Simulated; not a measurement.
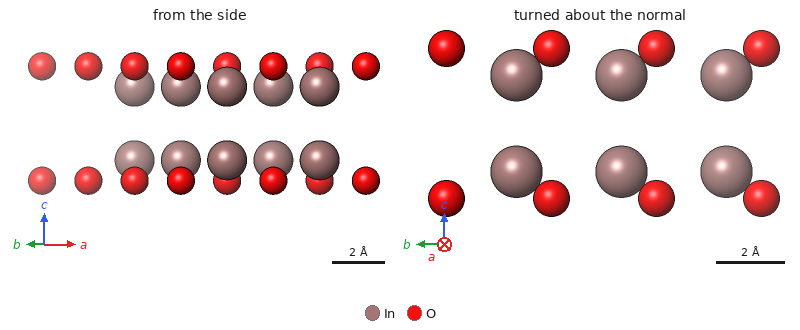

A spheres-only picture of a periodic slab, seen from the side and turned about the normal. The surface normal points up in side views; the vacuum is left out. 2×3 cells are drawn in the plane, with atoms at the edges repeated.

The cell holds 2 In, 2 O.

Which species face the vacuum on either side?

The top face ends in O, the bottom face in O. The two faces are alike.

What is the distance from the lowest to the highest atom?

About 4.4 Å from the lowest to the highest atom.

Name the atomic layers in order from the top face down.

Four planes: O / In / In / O.

The cell started as a structure listed in the Materials Project. The cell was then strained or its atoms displaced on purpose. A calculation with the program used it as input.

At this level of theory the run's own cell isn't at rest (forces up to 0.6 eV/Å), so its distances can differ from those at equilibrium, the more so the softer the solid.

The PBE single point behind this (4 atoms in its input) needed 8.1 s (wall time) on one thread of Intel Xeon Platinum 8488C (Sapphire Rapids), with a peak memory of 0.49 GiB. The host was shared with other jobs. The program was a development build.
